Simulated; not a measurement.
# Magnetic order in a calculation of TiFeH₂

TiFeH₂ (space group P2/m, No. 10). Collinear spins, PBEsol. Red arrows stand for moments up, blue ones for moments down; the arrows' direction in space is only a way to draw them. Other atoms are drawn small. Thin lines mark a cell that repeats in the calculation.

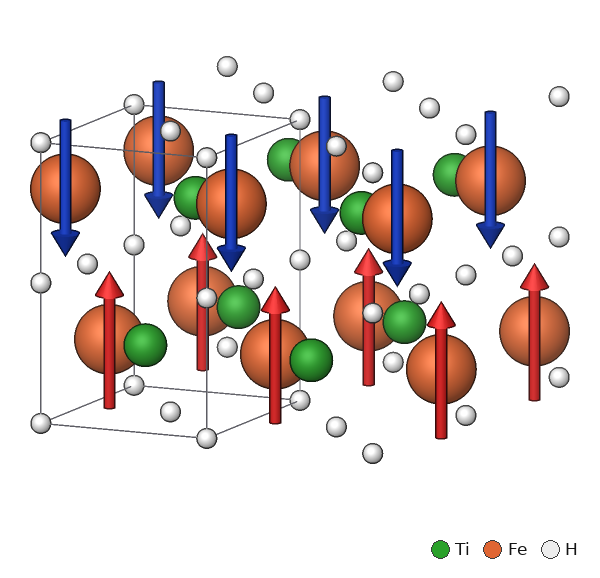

The Fe atoms carry 0.89 μB each, as the program attributes them to the atoms. Counted once each, as many moments point up as down, so the order is antiferromagnetic; the picture shows some atoms more than once. Seen from any one Fe atom, the one Fe at 2.73 Å is antiparallel; both Fe at 2.83 Å are parallel; the one Fe at 3.29 Å is antiparallel. One run doesn't tell whether another order has a lower energy.

Measured cost: 54 s on 4 threads of Arm Neoverse V2, shared host (SCF, PBEsol, spin-polarised, TiFeH2, 8 atoms, k-mesh 8×12×8, cutoff 420 eV).
